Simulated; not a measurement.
# Bands by layer and vacuum level of bilayer T-GeI2, part 2 of 2

How far below the vacuum do the levels of bilayer T-GeI2 lie, and where along the normal do they sit?

DFT, PBEsol, plane-wave PAW, default files, scalar-relativistic (the session's first sound run).

So far: The structure; Bands by layer.

**2. Bands by layer (continued)**

Shapes are the site's partial DOS without matrix elements, which overweights lines from ligand s bands. Emission peaks, by row:

| line | energy (eV) | height (%) |
| --- | --- | --- |
| Ge K-beta valence | -12.31 | 19.94 |
| Ge K-beta valence | -3.159 | 100 |
| Ge K-beta valence, E along x | -12.36 | 19.43 |
| Ge K-beta valence, E along x | -3.109 | 100.2 |
| Ge K-beta valence, E along y | -12.36 | 19.43 |
| Ge K-beta valence, E along y | -3.109 | 100.2 |
| Ge K-beta valence, E along z | -12.21 | 21.08 |
| Ge K-beta valence, E along z | -3.209 | 99.61 |
| Ge L3-N1 | -12.71 | 10.71 |
| Ge L3-N1 | -7.559 | 100 |
| Ge L3-N1 | -0.4588 | 33.77 |

Table of broadened DOS, unweighted empty DOS by E, zero at the valence-band maximum; read off at these points:

| E (eV) | broadened DOS, unweighted empty DOS (states/eV/cell) |
| --- | --- |
| 1.000 | 3.1e-5 |
| 1.250 | 0.00120 |
| 1.500 | 0.0206 |
| 1.750 | 0.136 |
| 2.000 | 0.529 |
| 2.250 | 1.48 |
| 2.500 | 3.40 |
| 2.750 | 6.17 |
| 3.000 | 8.48 |
| 3.166 | 8.96 |
| 3.250 | 8.80 |
| 3.500 | 7.58 |
| 3.750 | 5.81 |
| 4.000 | 3.72 |
| 4.250 | 1.78 |
| 4.500 | 0.951 |
| 4.750 | 1.30 |
| 5.000 | 2.29 |
| 5.250 | 3.65 |
| 5.466 | 4.27 |
| 5.500 | 4.22 |

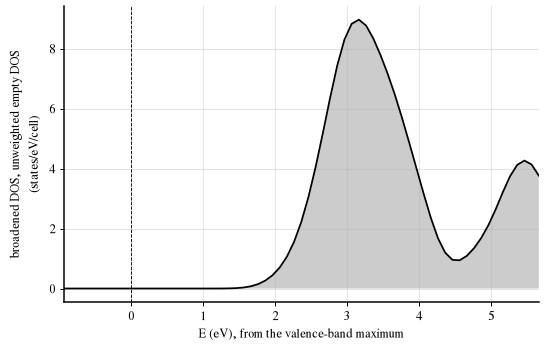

Broadened DOS, unweighted empty DOS against E.

The spectra weight each projected shell by its atomic cross section (Dirac–Hartree–Slater) and angular factor, for unpolarised light with the analyser at 60° from the beam. Broadening, on top of any smearing of the DOS itself: a Gaussian of 0.1 eV and a Lorentzian of 0.05 eV plus 0.03 times the binding energy (full widths), Fermi edge at 300 K. Each atom is damped by exp[−depth/(λ cos θ)], θ = 75° from the normal, λ from the universal curve. Curves are cut 10 eV under the photon energy, above any shell that the free atom's threshold puts out of reach, or at the lower edge of the window: 11.1 eV at 21.2 eV, 26.2 eV at 150 eV, 26.2 eV at 400 eV, 26.2 eV at 1486.7 eV and 26.2 eV at 9251.7 eV. Dipole terms alone, which is rough above 3 keV; no background, satellites or final-state effects.

Share of each shell in the spectrum's area (%), by photon energy:

| shell | 21.2 eV | 150 eV | 400 eV | 1486.7 eV | 9251.7 eV |
| --- | --- | --- | --- | --- | --- |
| I 5s | 0.0 | 3.0 | 3.5 | 12.1 | 39.2 |
| I 5p | 95.1 | 3.8 | 6.4 | 25.0 | 43.0 |
| Ge 4s | 0.0 | 0.9 | 1.3 | 4.6 | 11.1 |
| Ge 4p | 4.9 | 0.4 | 0.8 | 2.2 | 1.5 |
| Ge 3d | 0.0 | 92.0 | 88.1 | 56.1 | 5.3 |

Regions along c: top from 15.0 to 21.6 Å, middle from 10.2 to 15.0 Å.

States with weight above 0.08 nearest the zero at K of the zone, within the window kept, -7.0 to 5.0 eV (levels that the program groups as degenerate share a row):

| E (eV) | weight, total | weight, top | weight, middle |
| --- | --- | --- | --- |
| -3.71 | 1.00 | 0.27 | 0.47 |
| -3.69 | 2.00 | 0.75 | 0.50 |
| -3.48 | 1.00 | 0.30 | 0.39 |
| -2.12 | 2.00 | 0.66 | 0.69 |
| -1.50 | 2.00 | 0.57 | 0.86 |
| -0.82 | 1.00 | 0.30 | 0.39 |
| -0.33 | 1.00 | 0.30 | 0.41 |
| 3.07 | 2.00 | 0.76 | 0.48 |
| 3.72 | 1.00 | 0.34 | 0.33 |
| 3.79 | 2.00 | 0.76 | 0.47 |

States with weight above 0.08 nearest the zero at Γ of the zone, within the window kept, -7.0 to 5.0 eV (levels that the program groups as degenerate share a row):

| E (eV) | weight, total | weight, top | weight, middle |
| --- | --- | --- | --- |
| -1.67 | 1.00 | 0.38 | 0.23 |
| -1.36 | 2.00 | 0.38 | 1.25 |
| -1.26 | 2.00 | 0.68 | 0.64 |
| -1.08 | 2.00 | 0.78 | 0.43 |
| -0.99 | 2.00 | 0.50 | 1.00 |
| -0.89 | 1.00 | 0.39 | 0.21 |
| -0.10 | 1.00 | 0.30 | 0.41 |
| 1.95 | 1.00 | 0.35 | 0.30 |
| 2.12 | 1.00 | 0.33 | 0.34 |
| 2.52 | 2.00 | 0.80 | 0.40 |

States with weight above 0.08 nearest the zero at M of the zone, within the window kept, -7.0 to 5.0 eV (levels that the program groups as degenerate share a row):

| E (eV) | weight, total | weight, top | weight, middle |
| --- | --- | --- | --- |
| -2.73 | 1.00 | 0.37 | 0.26 |
| -2.71 | 1.00 | 0.29 | 0.43 |
| -2.57 | 1.00 | 0.35 | 0.30 |
| -2.14 | 1.00 | 0.31 | 0.38 |
| -1.65 | 1.00 | 0.34 | 0.32 |
| -1.46 | 1.00 | 0.30 | 0.40 |
| -1.37 | 1.00 | 0.32 | 0.37 |
| -1.20 | 1.00 | 0.26 | 0.49 |
| -0.86 | 1.00 | 0.31 | 0.37 |
| 2.54 | 1.00 | 0.35 | 0.31 |

The largest force component on a free atom is 0.060 eV/Å, a little over the usual target of 0.03 eV/Å.

**3. With spin–orbit coupling**

This step: DFT, PBEsol, plane-wave PAW, default files, with spin-orbit coupling.

Spin–orbit coupling splits and shifts levels of heavy atoms, so the bands are solved again with spinors.

input.yaml reads:

```yaml
crystal:
  lattice:
    - [4.1300000002, 0.0, 0.0]
    - [-2.0650000001, 3.5766849178, 0.0]
    - [0.0, 0.0, 25.185]
  atoms:
    - { symbol: I, position: [0.3333333333, 0.6666666667, 0.7004005681] }
    - { symbol: Ge, position: [0.0, 0.0, 0.6310210217] }
    - { symbol: I, position: [0.6666666667, 0.3333333333, 0.5616307524] }
    - { symbol: I, position: [0.3333333333, 0.6666666667, 0.4383692476] }
    - { symbol: Ge, position: [0.0, 0.0, 0.3689789783] }
    - { symbol: I, position: [0.6666666667, 0.3333333333, 0.2995994319] }
kpoints:
  mp_grid: { grid: [6, 6, 1] }
  band_path:
    path:
      - [0.3333333333333, 0.3333333333333, 0.0]
      - [0.0, 0.0, 0.0]
      - [0.5, 0.0, 0.0]
      - [0.3333333333333, 0.3333333333333, 0.0]
    npoints: 20
scf:
  occupations: { method: fermi_dirac, width: 0.02 }
  n_extra_bands: 24
hamiltonian:
  xc: pbesol
  pseudopotentials: { kind: paw_fr }
output:
  forces: true
  write_potential: true
  volumetric_format: []
  fatbands: true
magnetization:
  noncollinear: true
  spin_orbit: true
```

Launch:

```console
> dft run input.yaml --threads 2 --pin off --max-ram 6144MiB --backend cpu --events-out ev --progress --plain --runs-dir out
```

Numbers of over 12 decimals in the logs are rounded to 6 here.

Output:

```text
[...]
non-collinear run that drives no moment, with spin-orbit: no starting moment large enough to seed its density (crystal.atoms[].spin), no starting occupations that ask for one, no magnetisation constraint and no magnetic field, so the semilocal B_xc is pinned to zero
Crystal: 6 atoms, lattice volume = 372.025 Å³
Basis set: ecut = 420 eV, 7189 PW (Γ), exchange–correlation on 60×60×360 points (8 copies of the dense FFT grid, shifted against one another)
Bands: 120, of which v1, the nominal top of the filled ones, is band 96 counted from 1 (95 counted from 0)
Symmetry: 12 space group operations + 12 with time reversal
[...]
k-points: 7 of 36
Projection manifold: j_resolved (fully-relativistic pseudo-atomic orbitals)
[...]
iter 1 solved again at ethr=3.64e-4 eV; its pass at ethr=3.10e-3 eV (dr2=3.50e-1 eV) is discarded
SCF iter   1: F=—  HF=-38250.234442 eV  |F-HF|=—  |Δ(HF+E_count)|=         —  Δρ=8.28e-3  dr2=3.29e-1  dr2_m=0.00e0 (ungated)  ethr=3.64e-4  |M|=0.00e0 ∫|m|=0.00e0 μB  |m|>n=0.0e0 m-floor=0.0e0 τ_xc=0.0e0  β_m=0.30  ⟨swp⟩=3.7  Hψ=2848  notcnv=0
[...]
spin=Noncollinear: Resta preconditioning applied to the charge; magnetization (m_x, m_y, m_z) channels mix plain (no charge-response kernel on spin).
SCF iter   2: F=—  HF=-38250.184713 eV  |F-HF|=—  |Δ(HF+E_count)|=   4.97e-2  Δρ=5.74e-3  dr2=1.31e-1  dr2_m=0.00e0 (ungated)  ethr=3.42e-4  |M|=0.00e0 ∫|m|=0.00e0 μB  |m|>n=0.0e0 m-floor=0.0e0 τ_xc=0.0e0  β_m=0.56  ⟨swp⟩=2.7  Hψ=516  notcnv=0
[...]
SCF iter   9: F=-38250.163883 eV  HF=-38250.163883 eV  |F-HF|=7.39e-9  |Δ(HF+E_count)|=   7.20e-8  Δρ=1.24e-6  dr2=7.61e-9  dr2_m=0.00e0 (ungated)  ethr=1.04e-10  |M|=0.00e0 ∫|m|=0.00e0 μB  |m|>n=0.0e0 m-floor=0.0e0 τ_xc=0.0e0  ⟨swp⟩=17.7  Hψ=3498  notcnv=0
SCF 1 converged in 9 iterations: F = -38250.163883 eV  dr2 = 7.61e-9
[...]
NSCF: frozen V_eff on 61 k-points
SCF converged after 9 iterations
Magnetization: |M| = 0.0000 μB,  M = (+0.0000, +0.0000, +0.0000) μB
Absolute magnetization: 0.0000 μB (∫|m|)
  site 0: m = (+0.0000, +0.0000, +0.0000) μB, |m| = 0.0000 μB  (R = 1.22 Å)
  site 1: m = (+0.0000, +0.0000, +0.0000) μB, |m| = 0.0000 μB  (R = 1.22 Å)
  site 2: m = (+0.0000, +0.0000, +0.0000) μB, |m| = 0.0000 μB  (R = 1.22 Å)
  site 3: m = (+0.0000, +0.0000, +0.0000) μB, |m| = 0.0000 μB  (R = 1.22 Å)
  site 4: m = (+0.0000, +0.0000, +0.0000) μB, |m| = 0.0000 μB  (R = 1.22 Å)
  site 5: m = (+0.0000, +0.0000, +0.0000) μB, |m| = 0.0000 μB  (R = 1.22 Å)
Free energy (F): -38250.163883 eV
[...]
Internal energy: -38250.163883 eV  (E = F + TS)
E sigma→0 (E₀):  -38250.163883 eV
Fermi energy:    1.981853 eV
[...]
--- Forces (eV/Å), atoms counted from 1 ---
  atom   1  I      0.00000000    -0.00000000     0.07717599
  atom   2  Ge     0.00000000     0.00000000     0.03279448
  atom   3  I      0.00000000     0.00000000     0.01945453
  atom   4  I      0.00000000    -0.00000000    -0.01945453
  atom   5  Ge    -0.00000000    -0.00000000    -0.03279448
  atom   6  I     -0.00000000     0.00000000    -0.07717599
  max |Σ_I F_I| component: 3.47e-18 eV/Å
--- Band table (eV; the first three rows and the last of 7) ---
  k-point 0: bands = [... 92 lower, 0.3301, 0.3301, 0.9969, 0.9969, 2.8753, 2.8753, 3.0217, 3.0217, ... 20 higher]
  k-point 1: bands = [... 92 lower, 0.8355, 0.8355, 1.0523, 1.0523, 3.2377, 3.2377, 3.5337, 3.5337, ... 20 higher]
  k-point 2: bands = [... 92 lower, 0.1854, 0.1854, 0.5001, 0.5001, 3.5180, 3.5180, 3.8448, 3.8448, ... 20 higher]
  k-point 6: bands = [... 92 lower, 0.1756, 0.1756, 0.6784, 0.6784, 4.0229, 4.0229, 4.0426, 4.0426, ... 20 higher]
```

Elapsed: 10 min, on 2 threads of Arm Neoverse V2, shared host; peak memory 3.1 GiB; 20 min of CPU time.

Numbers from this step:

```yaml
free_energy: -38250.1639 eV
fermi_energy: 1.982 eV
gap_on_the_k_mesh: 1.823 eV
gap_on_the_path: 1.815 eV
least_direct_gap_on_the_path: 1.878 eV
valence_top_on_path: 0.0085 eV
ionisation_potential_upper_face: 5.453 eV
upper_vacuum_level_less_the_lowest_empty_level_kohn_sham_affinity: 3.630 eV
ionisation_potential_lower_face: 5.453 eV
```

Electronic bands along the path, in eV, zero at the valence-band maximum; v1 is the highest filled band, c1 the lowest empty one:

| point | v4 | v3 | v2 | v1 | c1 | c2 | c3 | c4 |
| --- | --- | --- | --- | --- | --- | --- | --- | --- |
| K | -0.88 | -0.88 | -0.37 | -0.37 | 2.97 | 2.97 | 2.99 | 2.99 |
| Γ | -0.72 | -0.72 | -0.06 | -0.06 | 1.82 | 1.82 | 1.97 | 1.97 |
| M | -1.23 | -1.23 | -0.77 | -0.77 | 2.42 | 2.42 | 2.78 | 2.78 |
| K | -0.88 | -0.88 | -0.37 | -0.37 | 2.97 | 2.97 | 2.99 | 2.99 |

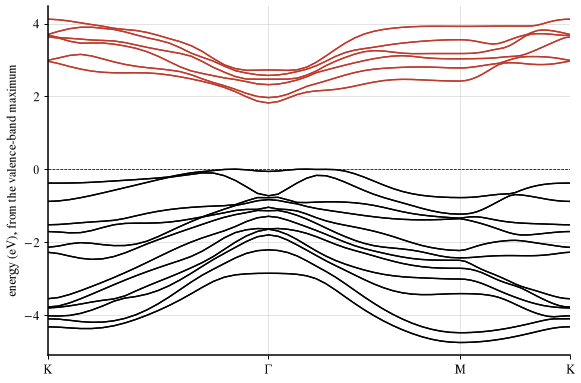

Electronic bands along the path; lines of filled and empty bands in two colours.

The two runs compared:

| quantity | this run | base run | difference |
| --- | --- | --- | --- |
| ionisation potential, upper face (eV) | 5.4526 | 5.5554 | -0.103 |
| upper vacuum level less the lowest empty level (Kohn–Sham affinity) (eV) | 3.6296 | 3.6089 | 0.0207 |
| gap on the k-mesh (eV) | 1.8230 | 1.9465 | -0.124 |

The two runs differ clearly in the gap on the k-mesh: 1.82 eV against 1.95 eV.

**4. Other settings: scf.algorithm = "direct_min"**

This step: DFT, PBEsol, plane-wave PAW, default files, scalar-relativistic; changed: scf.algorithm = "direct_min".

Some settings are changed to see whether the read-outs move.

Changes to input.yaml since step 3:

```diff
@@ -14,15 +14,9 @@
   mp_grid: { grid: [6, 6, 1] }
-  band_path:
-    path:
-      - [0.3333333333333, 0.3333333333333, 0.0]
-      - [0.0, 0.0, 0.0]
-      - [0.5, 0.0, 0.0]
-      - [0.3333333333333, 0.3333333333333, 0.0]
-    npoints: 20
 scf:
   occupations: { method: fermi_dirac, width: 0.02 }
-  n_extra_bands: 24
+  n_extra_bands: 12
+  algorithm: direct_min
 hamiltonian:
   xc: pbesol
-  pseudopotentials: { kind: paw_fr }
+  pseudopotentials: { kind: paw }
 output:
@@ -31,5 +25,6 @@
   volumetric_format: []
-  fatbands: true
-magnetization:
-  noncollinear: true
-  spin_orbit: true
+  dos:
+    projected: true
+    de: 0.05
+    e_range: [-30, 12]
+    method: { smearing: { sigma: 0.12, scheme: gaussian } }
```

Output:

```text
[...]
Crystal: 6 atoms, lattice volume = 372.025 Å³
Basis set: ecut = 420 eV, 7189 PW (Γ), exchange–correlation on 60×60×360 points (8 copies of the dense FFT grid, shifted against one another)
Bands: 60, of which v1, the nominal top of the filled ones, is band 48 counted from 1 (47 counted from 0)
Symmetry: 12 space group operations
[...]
k-points: 7 of 36
[...]
SCF iter   1: F=—  HF=-38238.076426 eV  |F-HF|=—  |Δ(HF+E_count)|=         —  Δρ=1.53e-3  dr2=2.08e-2  ethr=1.77e-3  ⟨swp⟩=15.1  Hψ=1840  notcnv=0
[...]
SCF iter   7: F=-38238.075798 eV  HF=-38238.075798 eV  |F-HF|=2.37e-8  |Δ(HF+E_count)|=   1.15e-8  Δρ=1.34e-6  dr2=2.12e-8  ethr=1.55e-10  ⟨swp⟩=3.1  Hψ=975  notcnv=0  defer=1
SCF 1 converged in 7 iterations: F = -38238.075798 eV  dr2 = 2.12e-8
  Residual-converged pass: ⟨swp⟩=7.4  Hψ=2060  notcnv=0  max |occ|·‖R‖ = 9.6e-9 eV (tolerance 1.0e-8 eV)  dr2=2.25e-8  dr2_onsite=4.49e-9  max |Δocc| = 0.0e0
[...]
SCF converged after 7 iterations
Stability not checked: this state was not tested for a lower state beside it, because a direct minimisation reached the state, and no test of it is asked (direct_minimisation; see scf.lower_state_search)
Free energy (F): -38238.075798 eV
[...]
Internal energy: -38238.075798 eV  (E = F + TS)
E sigma→0 (E₀):  -38238.075798 eV
Fermi energy:    1.947110 eV
[...]
--- Forces (eV/Å), atoms counted from 1 ---
  atom   1  I      0.00000000    -0.00000000     0.05978374
  atom   2  Ge     0.00000000     0.00000000     0.03230999
  atom   3  I      0.00000000     0.00000000     0.03693080
  atom   4  I      0.00000000    -0.00000000    -0.03693080
  atom   5  Ge    -0.00000000    -0.00000000    -0.03230999
  atom   6  I      0.00000000     0.00000000    -0.05978374
  max |Σ_I F_I| component: 1.39e-17 eV/Å
--- Band table (eV; the first three rows and the last of 7) ---
  k-point 0: bands = [... 44 lower, -0.0301, -0.0301, 0.0654, 0.8574, 2.9024, 3.0750, 3.4754, 3.4754, ... 8 higher]
  k-point 1: bands = [... 44 lower, -0.1215, 0.0424, 0.7487, 0.9559, 3.2475, 3.5693, 3.7996, 3.9588, ... 8 higher]
  k-point 2: bands = [... 44 lower, -0.3672, -0.1363, 0.0110, 0.3546, 3.5437, 3.8950, 4.1516, 4.2438, ... 8 higher]
  k-point 6: bands = [... 44 lower, -0.5447, -0.5447, 0.1370, 0.6304, 4.0214, 4.0214, 4.6759, 4.7448, ... 8 higher]
```

The job ended after 18 s (2 threads; peak memory 0.84 GiB; 36 s of CPU time).

Numbers from this step:

| Item | Value |
| --- | --- |
| free energy | -38238.0758 eV |
| Fermi energy | 1.947 eV |
| gap on the k-mesh | 1.946 eV |
| ionisation potential, upper face | 5.556 eV |
| upper vacuum level less the lowest empty level (Kohn–Sham affinity) | 3.609 eV |
| ionisation potential, lower face | 5.556 eV |

The DOS has structure finer than the step of the table below, so its rows give means over 2 eV, whole bins alone (the curve runs from -26.2 to 6.32 eV). Peaks (eV: height): total -24.3: 88.5, -12.1: 14.0; I 5p -3.2: 5.62, -1.9: 8.69, -1.5: 9.20, -0.6: 4.32; I 5s -12.1: 13.1; Ge 4s -7.8: 5.31, -7.4: 2.77, -0.6: 1.09; Ge 4p -12.3: 0.939, -3.2: 1.86, 3.0: 6.07.

Table of DOS by E, zero at the valence-band maximum; means over each step; values in states/eV/cell:

| E (eV) | total | I 5p | I 5s | Ge 4s | Ge 4p | Ge 3d |
| --- | --- | --- | --- | --- | --- | --- |
| -24 | 10.00 | 0.00166 | 8.5e-4 | 0 | 7.5e-5 | 10.00 |
| -22 | 0 | 0 | 0 | 0 | 0 | 0 |
| -20 | 0 | 0 | 0 | 0 | 0 | 0 |
| -18 | 0 | 0 | 0 | 0 | 0 | 0 |
| -16 | 0 | 0 | 0 | 0 | 0 | 0 |
| -14 | 0.271 | 0.00615 | 0.216 | 0.0396 | 0.00883 | 0 |
| -12 | 3.73 | 0.0309 | 3.34 | 0.102 | 0.250 | 8.7e-4 |
| -10 | 0 | 0 | 0 | 0 | 0 | 0 |
| -8 | 1.84 | 0.420 | 0.146 | 1.27 | 3.1e-4 | 0 |
| -6 | 0.158 | 0.0358 | 0.0289 | 0.0924 | 3.6e-5 | 0 |
| -4 | 3.38 | 2.35 | 0.0505 | 0.0210 | 0.941 | 2.2e-4 |
| -2 | 6.50 | 5.62 | 0.0461 | 0.0855 | 0.704 | 0.00128 |
| 0 | 2.12 | 1.68 | 0.00439 | 0.369 | 0.0334 | 1.9e-4 |
| 2 | 1.92 | 0.435 | 0.0639 | 0.00241 | 1.29 | 0 |
| 4 | 4.43 | 1.27 | 0.0867 | 0.00296 | 2.41 | 0 |

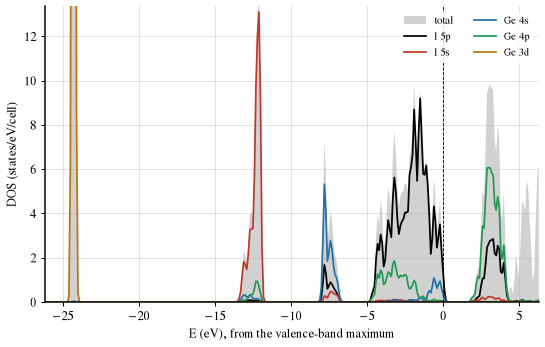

DOS, plotted against E. The peaks of deep states run off the scale.

Maxima picked by a test of local sharpness, so broad peaks and shoulders can be missing; peaks within 0.45 eV of a curve's cut are left out. Valence peaks, by row:

| photon energy (eV) | binding energy (eV) | height (% of the maximum within 13 eV) | main shell | its share (%) |
| --- | --- | --- | --- | --- |
| 21.2 | 7.659 | 10.52 | I 5p | 99.34 |
| 21.2 | 3.159 | 64.64 | I 5p | 88.7 |
| 21.2 | 1.559 | 100 | I 5p | 97.93 |
| 40.8 | 24.26 | 155.3 | Ge 3d | 99.95 |
| 40.8 | 12.21 | 23.25 | I 5s | 86.15 |
| 40.8 | 7.659 | 23.18 | Ge 4s | 51.1 |
| 40.8 | 3.159 | 63.16 | I 5p | 89.49 |
| 40.8 | 1.809 | 100 | I 5p | 96.39 |
| 40.8 | 1.609 | 99.74 | I 5p | 97.21 |
| 1487 | 24.26 | 468.8 | Ge 3d | 99.97 |
| 1487 | 12.21 | 100 | I 5s | 94.48 |
| 1487 | 7.609 | 44.4 | Ge 4s | 67.06 |
| 1487 | 3.159 | 66.79 | I 5p | 82.78 |
| 1487 | 1.559 | 99.49 | I 5p | 94.79 |
| 5950 | 24.26 | 35.77 | Ge 3d | 99.63 |
| 5950 | 12.21 | 100 | I 5s | 97.32 |
| 5950 | 7.609 | 35.78 | Ge 4s | 68 |
| 5950 | 3.159 | 44.37 | I 5p | 87.92 |
| 5950 | 1.559 | 69.51 | I 5p | 95.71 |
| 9252 | 24.26 | 14.32 | Ge 3d | 99.14 |
| 9252 | 12.21 | 100 | I 5s | 97.9 |
| 9252 | 7.609 | 31.95 | Ge 4s | 68.62 |
| 9252 | 3.159 | 35.34 | I 5p | 88.17 |
| 9252 | 1.559 | 55.63 | I 5p | 95.49 |

Spectra as before, but with a recipe of its own (widths, and in some runs the light), which changes peak heights and what is resolved: Gaussian 0.35 eV, Lorentzian 0.1 eV plus 0.03 times the binding energy, unpolarised light, analyser at 54.7°, emission 0° from the normal, Fermi edge at 300 K; some photon energies differ too.

Side by side:

| quantity | this run | base run | difference |
| --- | --- | --- | --- |
| ionisation potential, upper face (eV) | 5.5555 | 5.5554 | 1.0e-4 |
| upper vacuum level less the lowest empty level (Kohn–Sham affinity) (eV) | 3.609 | 3.6089 | 1.0e-4 |
| gap on the k-mesh (eV) | 1.9465 | 1.9465 | -3.7e-5 |

The ionisation potential, upper vacuum level less the lowest empty level (Kohn–Sham affinity) and gap on the k-mesh move by 0.00 eV at most against the base run, and the converged energy is the same to the last digits.

**5. What came out**

| Item | Value |
| --- | --- |
| ionisation potential | 5.56 eV |
| electron affinity (Kohn–Sham) | 3.61 eV |

**Reading.** The valence top of bilayer T-GeI2 lies 5.56 eV below the vacuum and the lowest empty level 3.61 eV without spin–orbit coupling (5.45 and 3.63 eV with it). The gap on the path is indirect, from a point between K and Γ to Γ; with spin–orbit coupling it is indirect, from a point between K and Γ to Γ, 1.81 eV. At 21.2 eV the valence spectrum has its highest listed peaks within 10.7 eV at 0.6 eV (I 5p), 1.1 eV (I 5p), 1.5 eV (I 5p), 1.9 eV (I 5p) and 3.2 eV (I 5p). At 1486.7 eV the valence spectrum has its highest listed peaks within 13 eV at 0.6 eV (I 5p), 1.5 eV (I 5p), 1.9 eV (I 5p), 3.2 eV (I 5p) and 12.2 eV (I 5s), and the deeper Ge 3d line at 24.3 eV is higher still (without the spin–orbit splitting that a measurement shows). The shell named is the one with most of the intensity, cross sections included, not always the one with most states there. In the main run, from 1486.7 eV towards hard X-rays the I 5s share grows by 27 points, as its cross section falls more slowly with photon energy than those of the shells it gains on. With spin-orbit coupling on, the ionisation potential moves from 5.56 to 5.45 eV. The in-plane lattice is the parent's, not this functional's own, and band edges are sensitive to such strain. Semilocal functionals put filled localised shells such as Ge 3d too near the top of the filled states. The affinity uses the Kohn–Sham gap, which is too small, so the true affinity is lower and the true ionisation potential usually higher.

[Logs are printed without paths, hosts, clocks, repeated set-up lines and the standing remarks that a program may print on its own settings, such as how far it seeks lower states.]

[Hosts, paths, dates, database ids (printed as entryN), source tags and the programs' standing remarks are cut or masked in the printed files.]

[Maps of the electrostatic potential energy from the program leave out the sawtooth potential of an applied field or a dipole correction, so their vacuum need not be flat; work functions include it.]
